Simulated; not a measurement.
# Structure of HgS

Metacinnabar (HgS) in the cubic space group F4̄3m, a = 5.915 Å. This is the relaxed structure, by PBE with D3(BJ) dispersion.

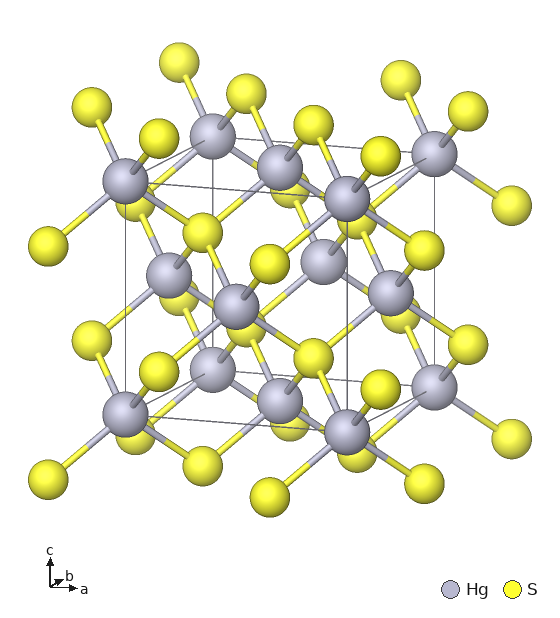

Thin lines mark the conventional cell. Atoms beyond the cell are drawn where they complete the neighbours of those inside.

## Exercises

1. By how many S atoms is Hg surrounded, and in which shape?
2. And seen from S: to which atoms is it bound?
3. Which formula do these two numbers give?

## Answers

1. Four S, at the corners of a regular tetrahedron, 2.56 Å away.
2. To four Hg.
3. Each Hg has 4 bonds to S and each S has 4 to Hg, so there is 4/4 = 1 S for each Hg: HgS.

Run time: 9.2 s on 4 threads of AMD EPYC 7R43 (Zen 3), shared host (cell relaxation, PBE+D3(BJ), HgS, 2 atoms, k-mesh 10×10×10, cutoff 420 eV).
